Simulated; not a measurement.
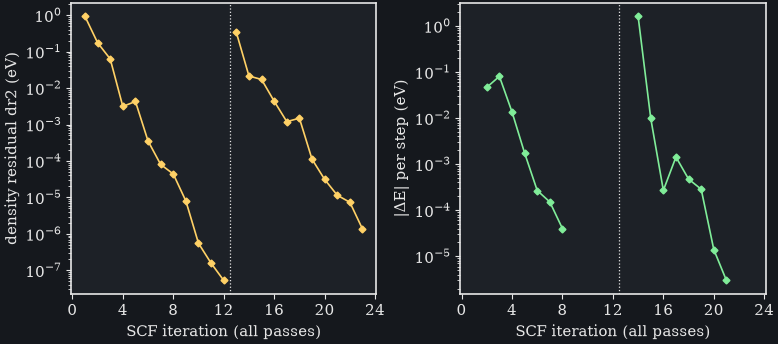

The plot shows the SCF iterations of a calculation: density residual dr2, step-to-step change of the Harris–Foulkes energy. Each stretch between dotted lines is the SCF of one geometry step of a relaxation. Energy differences below 3 × 10⁻⁶ eV aren't drawn. The starting density is a sum of atomic densities corrected by a trained network.

System: Tl$_{3}$Cu$_{5}$ (Amm2, 8 atoms in the cell).
Method: DFT r2SCAN, scalar-relativistic, plane waves, PAW; cutoff 500 eV, 8×6×6 k-mesh, Gaussian smearing of 0.1 eV.

> How did this run end?

It was still iterating, at step 23, when the time limit ended it. There are 2 passes, of 12 and 11 iterations. In pass 2, the residual is still falling at the last step (down to 1.4 × 10⁻⁶).

Run time: the r2SCAN cell relaxation behind this was stopped at its time limit after 8.8 min of wall time on one thread of Intel Xeon at 2.5 GHz (Skylake/Cascade Lake). Shared host; development build.
